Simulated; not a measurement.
# Relaxation around Na on the Al site in Al₂O₃

Na on the Al site in Al₂O₃, a crystal with space group R3̄c: charge state −1, in a supercell of 80 atoms whose total spin moment was set to 1 μB. The atoms were relaxed with PBEsol.

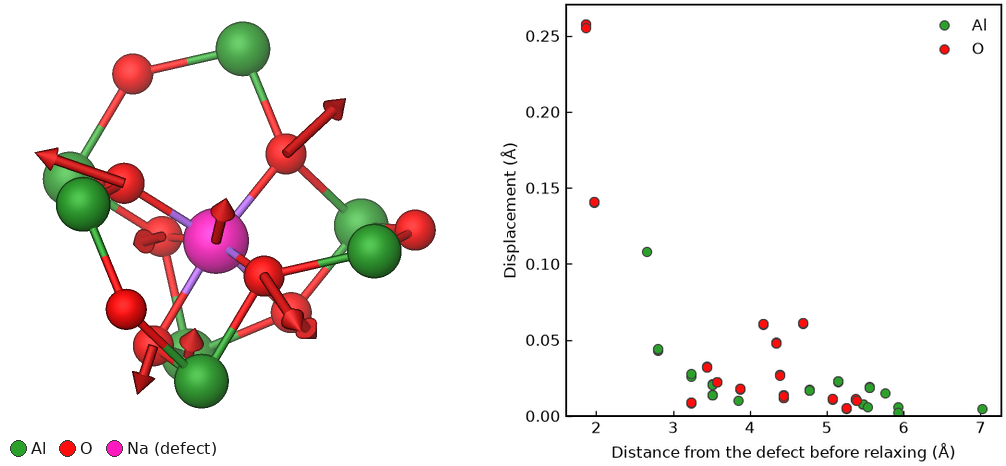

Left: the surroundings of the defect before relaxing, with arrows 6 times as long as the displacements. Right: how far each other atom moves.

The nearest neighbours of the Na atom are six O. Their distance from it grows from 1.92 to 2.13 Å on average. Na itself leaves the site's centre by 0.17 Å. The largest displacement of another atom is 0.26 Å; beyond 4.8 Å, half the shortest distance between a defect and its periodic image, no atom moves by more than 0.03 Å.

Measured cost: 3.1 min on 4 threads of Arm Neoverse V2, shared host (relaxation of atoms, PBEsol, spin-polarised, NaAl31O48, 80 atoms, charge -1, k-mesh 1×1×1, cutoff 420 eV).
